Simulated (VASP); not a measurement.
# The band structure of PtS₂

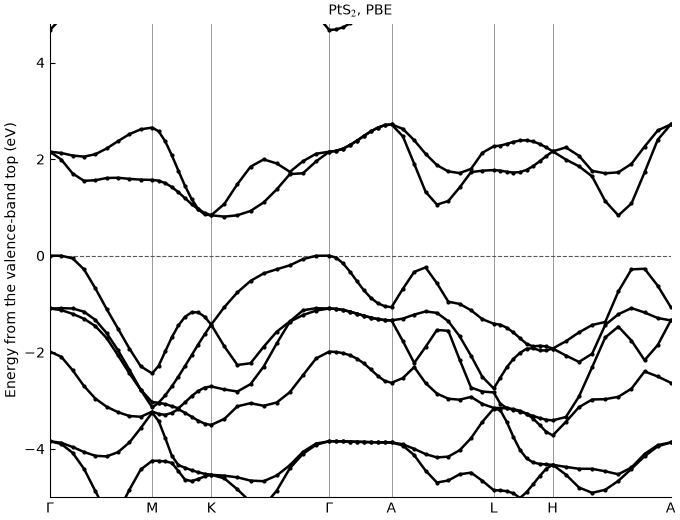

PtS₂ in the trigonal space group P3̄m1, with a = 3.543 Å and c = 5.039 Å. The plot shows bands computed with PBE in VASP (a plane-wave cutoff of 350 eV and 9 × 9 × 4 k-points). Dots are the computed points. Zero is the top of the valence band.

On the lines shown, the highest filled state is at Γ, the lowest empty one between K and Γ (about 11 % of the way from K). The gap between them is 0.81 eV and indirect; the smallest vertical gap is 1.36 eV, between A and H (about 33 % of the way from A). No spin–orbit coupling is included, which for Pt changes the bands noticeably.

Cost of the run (VASP, SCF and bands, PBE, PtS2, 3 atoms, k-mesh 9×9×4, cutoff 350 eV): 17 s of wall time on 4 MPI ranks of AMD EPYC 7R43 (Zen 3), shared host.
